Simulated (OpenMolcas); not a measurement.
**Multiconfigurational calculation for Er³⁺**

- system: Er³⁺, among 6 point charges of −1 e at 2.82 Å, octahedron (Oh), whose field is part of the energies.
- method: state-averaged CASSCF, active space 11 electrons in the shell 4f, basis ANO-RCC-VTZP, DKH2 scalar Hamiltonian, spin-orbit coupling by RASSI with atomic mean-field integrals (OpenMolcas)

**Input file**
```
&GATEWAY
Coord
1

Er 0.0 0.0 0.0
Basis=ANO-RCC-VTZP
Group=XYZ
NoMove
AngMom=0.0 0.0 0.0
AMFI
XField
3 Angstrom 0
2.820000 0.000000 0.000000 -1.000000
0.000000 2.820000 0.000000 -1.000000
0.000000 0.000000 2.820000 -1.000000
&SEWARD
&RASSCF
FileOrb=start.orb
Symmetry=2
Spin=4
nActEl=11 0 0
Inactive=15 12
Ras2=0 7
CIRoot=35 35 1
SDav=35
CIMx=300
Iter=120 100
PrWF=0.3
OrbListing=Nothing
MaxOrb=0
>>> COPY $Project.JobIph JOB001
&RASSCF
FileOrb=start.orb
Symmetry=2
Spin=2
nActEl=11 0 0
Inactive=15 12
Ras2=0 7
CIRoot=112 112 1
SDav=112
CIMx=300
Iter=120 100
PrWF=0.3
OrbListing=Nothing
MaxOrb=0
CIOnly
>>> COPY $Project.JobIph JOB002
&RASSI
NrOfJobIphs=2 30 56
1 2 3 4 5 6 7 8 9 10 11 12 13 14 15 16 17 18 19 20 21 22 23 24 25 26 27
28 29 30
1 2 3 4 5 6 7 8 9 10 11 12 13 14 15 16 17 18 19 20 21 22 23 24 25 26 27
28 29 30 31 32 33 34 35 36 37 38 39 40 41 42 43 44 45 46 47 48 49 50 51
52 53 54 55 56
IphNames
JOB001
JOB002
EJob
SpinOrbit
DIPRint=1.0
SOCoupling=1000.0
Subsets=2
Property=9
'ANGMOM' 1 'ANGMOM' 2 'ANGMOM' 3 'MLTPL  1' 1 'MLTPL  1' 2 'MLTPL  1' 3
'AMFI' 1 'AMFI' 2 'AMFI' 3
SOProperty=3
'ANGMOM' 1 'ANGMOM' 2 'ANGMOM' 3
```

The file start.orb holds starting orbitals from an earlier step. A driver script formed the levels outside the program, from RASSI's spin-orbit matrix and the active-space energies, averaged over the components of each term or state.

Hardware: 1 thread of Arm Neoverse V1, 24 GiB of memory available, shared host.

Run as:
```bash
OMP_NUM_THREADS=1 MOLCAS_MEM=2252 MOLCAS_PROJECT=a pymolcas a.inp > a.log  # once for each step of the input, in one work folder
```

**The program's output (extracts)**
```
--- SEWARD ---
Basis set label: ER.ANO-RCC...8S7P5D3F2G1H.

      Electronic valence basis set:
      ------------------
      Associated Effective Charge  68.000000 au
      Associated Actual Charge     68.000000 au
      Nuclear Model: Point charge

      Shell  nPrim  nBasis  Cartesian Spherical Contaminant
         s      25       8        X
         p      22       7        X
         d      15       5                 X
         f      11       3                 X
         g       4       2                 X
         h       2       1                 X
                  Relativistic Douglas-Kroll-Hess integrals:
                    - DKH order of Hamiltonian: 2
                    - DKH order of Properties : 0
                  Atomic mean-field integrals
--- RASSCF ---
Wave function specifications:
      -----------------------------

      Number of closed shell electrons          54
      Number of electrons in active shells      11
      Max number of holes in RAS1 space          0
      Max nr of electrons in RAS3 space          0
      Number of inactive orbitals               27
      Number of active orbitals                  7
      Number of secondary orbitals              70
      Spin quantum number                      1.5
      State symmetry                             2
Orbital specifications:
      -----------------------

      Symmetry species                           1   2
                                                ag  au
      Frozen orbitals                            0   0
      Inactive orbitals                         15  12
      Active orbitals                            0   7
      RAS1 orbitals                              0   0
      RAS2 orbitals                              0   7
      RAS3 orbitals                              0   0
      Secondary orbitals                        36  34
      Deleted orbitals                           0   0
      Number of basis functions                 51  53
      Number of CSFs                            35
      Number of root(s) required                35
      Iter CI   SX   CI       RASSCF       Energy    max ROT     max BLB   max BLB  Level Ln srch  Step   QN
          iter iter root      energy       change     param      element    value   shift minimum  type update
 Nr of preliminary CI iterations:   1
      Total energies have been shifted. Add               -13000.00 au
        1   1   11    0   -76.08958635    0.00E+00  -7.32E-02   16  32 2  3.66E-01*  0.00   0.00    SX    NO
        2   1   13    0   -76.12118738   -3.16E-02* -7.50E-02   14  30 2 -3.68E-01*  0.00   0.00    SX    NO
        3   1   11    0   -76.08037078    4.08E-02* -7.80E-02   14  30 2  4.44E-01*  0.00   0.00    SX    NO
        4   1   13    0   -76.07356321    6.81E-03* -8.31E-02   14  30 2 -4.26E-01*  0.00   0.00    SX    NO
        5   1   10    0   -76.03348246    4.01E-02* -4.43E-02   14  30 2  5.02E-01*  0.00   0.48    SX   YES
        6   1   11    0   -76.25310743   -2.20E-01* -2.96E-03   14  37 2  2.93E-02*  0.00   0.96    QN   YES
        7   1    9    0   -76.25400284   -8.95E-04*  8.24E-04   14  30 2  3.16E-03*  0.00   1.04    QN   YES
        8   1    8    0   -76.25402681   -2.40E-05* -1.15E-04   15  18 1 -7.21E-04*  0.00   0.97    QN   YES
        9   1    7    0   -76.25402755   -7.35E-07* -1.46E-05   12  25 2 -1.14E-04*  0.00   0.91    QN   YES
       10   1    4    0   -76.25402756   -1.29E-08* -8.82E-07    9  18 1  6.37E-06   0.00   1.02    QN   YES
       11   1    2    0   -76.25402756   -3.09E-11  -7.36E-08   15  16 1 -3.89E-07   0.00   1.03    QN   YES
      Convergence after 11 iterations
       12   1    2    0   -76.25402756    1.46E-11  -7.36E-08   15  16 1 -4.96E-08   0.00   1.03    QN   YES
      Natural orbitals and occupation numbers for root  1
      sym 2:   1.565936   1.793533   1.502887   1.502887   1.565936   1.565936   1.502887
      Natural orbitals and occupation numbers for root  2
      sym 2:   1.357984   1.949772   1.655214   1.193930   1.459483   1.570348   1.813268
      Natural orbitals and occupation numbers for root  3
      sym 2:   1.841619   1.269449   1.787456   1.441666   1.633314   1.499748   1.526747
::    RASSCF root number  1 Total energy: -13076.33756665
::    RASSCF root number  2 Total energy: -13076.33753167
::    RASSCF root number  3 Total energy: -13076.33753167
::    RASSCF root number  4 Total energy: -13076.33753167
::    RASSCF root number  5 Total energy: -13076.33750053
::    RASSCF root number  6 Total energy: -13076.33750053
::    RASSCF root number  7 Total energy: -13076.33750053
::    RASSCF root number  8 Total energy: -13076.33730301
::    RASSCF root number  9 Total energy: -13076.33729260
::    RASSCF root number 10 Total energy: -13076.33729260
::    RASSCF root number 11 Total energy: -13076.33729260
::    RASSCF root number 12 Total energy: -13076.33728820
::    RASSCF root number 13 Total energy: -13076.33728820
::    RASSCF root number 14 Total energy: -13076.25426638
::    RASSCF root number 15 Total energy: -13076.25407727
::    RASSCF root number 16 Total energy: -13076.25407727
::    RASSCF root number 17 Total energy: -13076.25407727
::    RASSCF root number 18 Total energy: -13076.25403032
::    RASSCF root number 19 Total energy: -13076.25389834
::    RASSCF root number 20 Total energy: -13076.25389834
::    RASSCF root number 21 Total energy: -13076.25389834
::    RASSCF root number 22 Total energy: -13076.20669166
::    RASSCF root number 23 Total energy: -13076.20652540
::    RASSCF root number 24 Total energy: -13076.20652540
::    RASSCF root number 25 Total energy: -13076.20652540
::    RASSCF root number 26 Total energy: -13076.20640497
::    RASSCF root number 27 Total energy: -13076.20640497
::    RASSCF root number 28 Total energy: -13076.20610191
::    RASSCF root number 29 Total energy: -13076.20610191
::    RASSCF root number 30 Total energy: -13076.20610191
--- RASSCF ---
Wave function specifications:
      -----------------------------

      Number of closed shell electrons          54
      Number of electrons in active shells      11
      Max number of holes in RAS1 space          0
      Max nr of electrons in RAS3 space          0
      Number of inactive orbitals               27
      Number of active orbitals                  7
      Number of secondary orbitals              70
      Spin quantum number                      0.5
      State symmetry                             2
Orbital specifications:
      -----------------------

      Symmetry species                           1   2
                                                ag  au
      Frozen orbitals                            0   0
      Inactive orbitals                         15  12
      Active orbitals                            0   7
      RAS1 orbitals                              0   0
      RAS2 orbitals                              0   7
      RAS3 orbitals                              0   0
      Secondary orbitals                        36  34
      Deleted orbitals                           0   0
      Number of basis functions                 51  53
      Number of CSFs                           112
      Number of root(s) required               112
      Iter CI   SX   CI       RASSCF       Energy    max ROT     max BLB   max BLB  Level Ln srch  Step   QN
          iter iter root      energy       change     param      element    value   shift minimum  type update
 Nr of preliminary CI iterations:   1
        1   1    0    0-13076.12799276    0.00E+00   0.00E+00   16  32 2 -1.11E-02*  0.00   0.00    SX    NO
      Natural orbitals and occupation numbers for root  1
      sym 2:   1.556382   1.527288   1.560342   1.579475   1.601960   1.599907   1.574646
      Natural orbitals and occupation numbers for root  2
      sym 2:   1.603543   1.528303   1.556052   1.572791   1.578040   1.600299   1.560971
      Natural orbitals and occupation numbers for root  3
      sym 2:   1.565542   1.531566   1.604969   1.560774   1.604432   1.573890   1.558827
::    RASSCF root number  1 Total energy: -13076.25540484
::    RASSCF root number  2 Total energy: -13076.25540484
::    RASSCF root number  3 Total energy: -13076.25540484
::    RASSCF root number  4 Total energy: -13076.25539070
::    RASSCF root number  5 Total energy: -13076.25539070
::    RASSCF root number  6 Total energy: -13076.25539070
::    RASSCF root number  7 Total energy: -13076.25536719
::    RASSCF root number  8 Total energy: -13076.25536719
::    RASSCF root number  9 Total energy: -13076.25536127
::    RASSCF root number 10 Total energy: -13076.25536127
::    RASSCF root number 11 Total energy: -13076.25536127
::    RASSCF root number 12 Total energy: -13076.22824761
::    RASSCF root number 13 Total energy: -13076.22822051
::    RASSCF root number 14 Total energy: -13076.22822051
::    RASSCF root number 15 Total energy: -13076.22822051
::    RASSCF root number 16 Total energy: -13076.22820232
::    RASSCF root number 17 Total energy: -13076.22820232
::    RASSCF root number 18 Total energy: -13076.22813667
::    RASSCF root number 19 Total energy: -13076.22813667
::    RASSCF root number 20 Total energy: -13076.22813667
::    RASSCF root number 21 Total energy: -13076.21379734
::    RASSCF root number 22 Total energy: -13076.21379734
::    RASSCF root number 23 Total energy: -13076.21379734
::    RASSCF root number 24 Total energy: -13076.21374517
::    RASSCF root number 25 Total energy: -13076.21374517
::    RASSCF root number 26 Total energy: -13076.21371343
::    RASSCF root number 27 Total energy: -13076.21371343
::    RASSCF root number 28 Total energy: -13076.21371343
::    RASSCF root number 29 Total energy: -13076.21365720
::    RASSCF root number 30 Total energy: -13076.21348742
--- RASSI ---
SPIN-FREE ENERGIES:
  (Shifted by EMIN (a.u.) =     -13076.3375666495)

 SF State       Relative EMIN(au)   Rel lowest level(eV)    D:o, cm**(-1)      L_eff

     1             0.0000000000        0.0000000000              0.0000         6.0
     2             0.0000349760        0.0009517458              7.6763         6.0
     3             0.0000349760        0.0009517458              7.6763         6.0
     4             0.0000349760        0.0009517458              7.6763         6.0
     5             0.0000661184        0.0017991737             14.5113         6.0
     6             0.0000661184        0.0017991737             14.5113         6.0
     7             0.0000661184        0.0017991737             14.5113         6.0
     8             0.0002636429        0.0071740888             57.8629         6.0
     9             0.0002740483        0.0074572345             60.1467         6.0
    10             0.0002740483        0.0074572345             60.1467         6.0
    11             0.0002740483        0.0074572345             60.1467         6.0
    12             0.0002784466        0.0075769179             61.1120         6.0
    13             0.0002784466        0.0075769179             61.1120         6.0
    31             0.0821618090        2.2357367194          18032.4327         5.0
    32             0.0821618090        2.2357367194          18032.4327         5.0
    33             0.0821618090        2.2357367194          18032.4327         5.0
    34             0.0821759448        2.2361213753          18035.5352         5.0
    35             0.0821759448        2.2361213753          18035.5352         5.0
    36             0.0821759448        2.2361213753          18035.5352         5.0
    37             0.0821994599        2.2367612536          18040.6962         5.0
    38             0.0821994599        2.2367612536          18040.6962         5.0
    39             0.0822053766        2.2369222535          18041.9947         5.0
    40             0.0822053766        2.2369222535          18041.9947         5.0
    41             0.0822053766        2.2369222535          18041.9947         5.0
    14             0.0833002732        2.2667159074          18282.2967         3.0
    15             0.0834893769        2.2718616812          18323.8002         3.0
    16             0.0834893769        2.2718616812          18323.8002         3.0
    17             0.0834893769        2.2718616812          18323.8002         3.0
    18             0.0835363293        2.2731393217          18334.1051         0.0
    19             0.0836683060        2.2767305908          18363.0706         3.0
    20             0.0836683060        2.2767305908          18363.0706         3.0
    21             0.0836683060        2.2767305908          18363.0706         3.0
    42             0.1093190422        2.9747226826          23992.7565         4.0
    43             0.1093461434        2.9754601424          23998.7045         4.0
    44             0.1093461434        2.9754601424          23998.7045         4.0
    45             0.1093461434        2.9754601424          23998.7045         4.0
    46             0.1093643314        2.9759550645          24002.6963         4.0
    47             0.1093643314        2.9759550645          24002.6963         4.0
    48             0.1094299771        2.9777413726          24017.1039         4.0
    49             0.1094299771        2.9777413726          24017.1039         4.0
Eigenvalues of complex Hamiltonian:
   -----------------------------------
  (Shifted by EMIN (a.u.) =     -13076.3375666495)

 SO State       Relative EMIN(au)   Rel lowest level(eV)    D:o, cm**(-1)     J-value

     1            -0.0365344818        0.0000000001              0.0000         6.2
     2            -0.0365344818        0.0000000001              0.0000         6.2
     3            -0.0365344818        0.0000000000              0.0000         5.9
     4            -0.0365344818        0.0000000000              0.0000         5.9
     5            -0.0364808836        0.0014584807             11.7634         5.7
     6            -0.0364808836        0.0014584808             11.7634         6.3
     7            -0.0364808836        0.0014584807             11.7634         5.7
     8            -0.0364808836        0.0014584808             11.7634         6.4
     9            -0.0364519917        0.0022446694             18.1045         6.0
    10            -0.0364519917        0.0022446694             18.1045         6.0
    11            -0.0362942146        0.0065380027             52.7325         6.9
    12            -0.0362942146        0.0065380027             52.7325         6.9
    13            -0.0362942146        0.0065380025             52.7325         5.1
    14            -0.0362942146        0.0065380025             52.7325         5.0
    15            -0.0362902370        0.0066462395             53.6055         6.0
    16            -0.0362902370        0.0066462395             53.6055         6.0
    17            -0.0066002644        0.8145515497           6569.8013         5.2
    18            -0.0066002644        0.8145515497           6569.8013         5.2
    19            -0.0065705270        0.8153607470           6576.3279         5.1
    20            -0.0065705270        0.8153607470           6576.3279         5.1
    21            -0.0065705270        0.8153607471           6576.3279         5.3
    22            -0.0065705270        0.8153607471           6576.3279         5.3
    23            -0.0065437846        0.8160884444           6582.1972         5.2
    24            -0.0065437846        0.8160884444           6582.1972         5.2
    25            -0.0064330047        0.8191029195           6606.5106         5.2
    26            -0.0064330047        0.8191029195           6606.5106         5.2
    27            -0.0064207741        0.8194357314           6609.1949         4.5
    28            -0.0064207741        0.8194357315           6609.1949         5.9
    29            -0.0064207741        0.8194357315           6609.1949         5.9
    30            -0.0064207741        0.8194357314           6609.1949         4.4
    31             0.0119662225        1.3197713968          10644.6742         4.4
    32             0.0119662225        1.3197713968          10644.6742         4.4
    33             0.0119840146        1.3202555449          10648.5791         4.1
    34             0.0119840146        1.3202555449          10648.5791         3.9
    35             0.0119840146        1.3202555449          10648.5791         4.8
    36             0.0119840146        1.3202555449          10648.5791         4.7
    37             0.0120608779        1.3223471010          10665.4486         4.4
    38             0.0120608779        1.3223471010          10665.4486         4.4
    39             0.0120796557        1.3228580718          10669.5699         5.0
    40             0.0120796557        1.3228580718          10669.5699         5.0
    41             0.0120796557        1.3228580717          10669.5699         3.7
Weights of the five most important spin-orbit-free states for each spin-orbit state.

 SO State  Total energy (au)           Spin-free states, spin, and weights
 -------------------------------------------------------------------------------------------------------
    1        -0.036534       1 1.5  0.2999    2 1.5  0.2157    4 1.5  0.1678    3 1.5  0.0952    7 1.5  0.0564
    2        -0.036534       1 1.5  0.2999    2 1.5  0.2063    4 1.5  0.1749    3 1.5  0.0976    7 1.5  0.0566
    3        -0.036534       1 1.5  0.2999    3 1.5  0.2225    4 1.5  0.1497    2 1.5  0.1065    5 1.5  0.0578
    4        -0.036534       1 1.5  0.2999    3 1.5  0.2230    4 1.5  0.1459    2 1.5  0.1098    5 1.5  0.0581
    5        -0.036481       7 1.5  0.1683    5 1.5  0.1515    4 1.5  0.1254    2 1.5  0.1249    3 1.5  0.1189
    6        -0.036481       6 1.5  0.1748    5 1.5  0.1386    3 1.5  0.1272    7 1.5  0.1217    2 1.5  0.1212
    7        -0.036481       7 1.5  0.1565    5 1.5  0.1436    6 1.5  0.1350    3 1.5  0.1271    2 1.5  0.1223
    8        -0.036481       6 1.5  0.1550    5 1.5  0.1465    7 1.5  0.1336    4 1.5  0.1264    2 1.5  0.1238
    9        -0.036452       6 1.5  0.2032    7 1.5  0.2032    5 1.5  0.2032   11 1.5  0.0577    9 1.5  0.0577
   10        -0.036452       6 1.5  0.2032    7 1.5  0.2032    5 1.5  0.2032   11 1.5  0.0577    9 1.5  0.0577
   11        -0.036294      11 1.5  0.3044    8 1.5  0.2240   10 1.5  0.1361   12 1.5  0.1303   13 1.5  0.1303
   12        -0.036294      11 1.5  0.2978    8 1.5  0.2240   10 1.5  0.1456   12 1.5  0.1303   13 1.5  0.1303
```

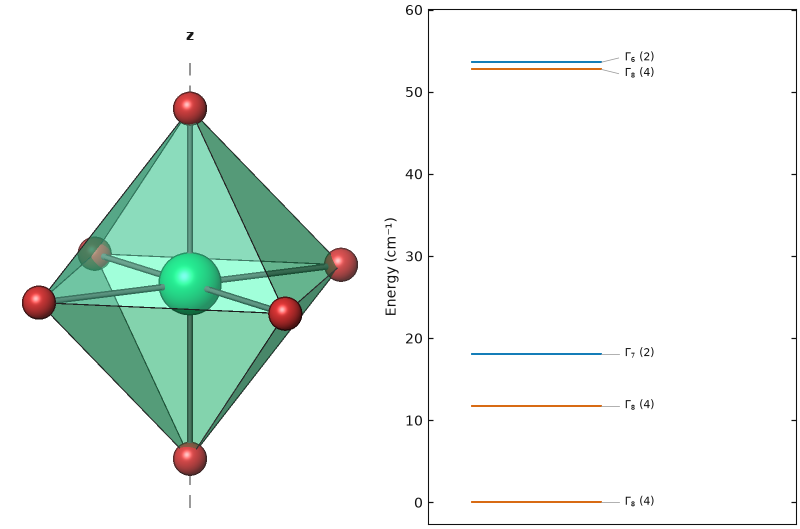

Er³⁺ (4f¹¹) among 6 point charges of −1 e at 2.82 Å, arranged as: octahedron (Oh), with its levels. Labels give the representation in O, Td, D4 or D3 as the site allows (double group for half-integer spin) where it could be assigned and, in brackets, the degeneracy; spin-free states, where drawn, share the zero of the spin-orbit levels. The ground level is Γ₈, 4-fold degenerate, 98 % from states of spin multiplicity 4 (of the 112 states of multiplicity 2, 56 enter the spin-orbit step), effective J = 7.50, with |mJ| = 11/2 the largest share (43 %). The next level lies at 12 cm⁻¹ (Γ₈). The lowest J multiplet spreads over 54 cm⁻¹.

**Key numbers**

```tsv
quantity	value
outcome	converged
energy of the lowest spin-free term	−13076.33757 hartree
energy of the lowest spin-orbit level	−13076.37410 hartree
largest spread among components of a term	0.0 cm⁻¹
wall time	29 s
```

**Notes**

Without dynamic correlation the splittings between terms come out too large, often by 20 to 50 %. To bear in mind: high states of lower spin left out of the spin-orbit mixing; point charges have no covalency; spin-free states above about 45,000 cm⁻¹ are left out of the spin-orbit step.
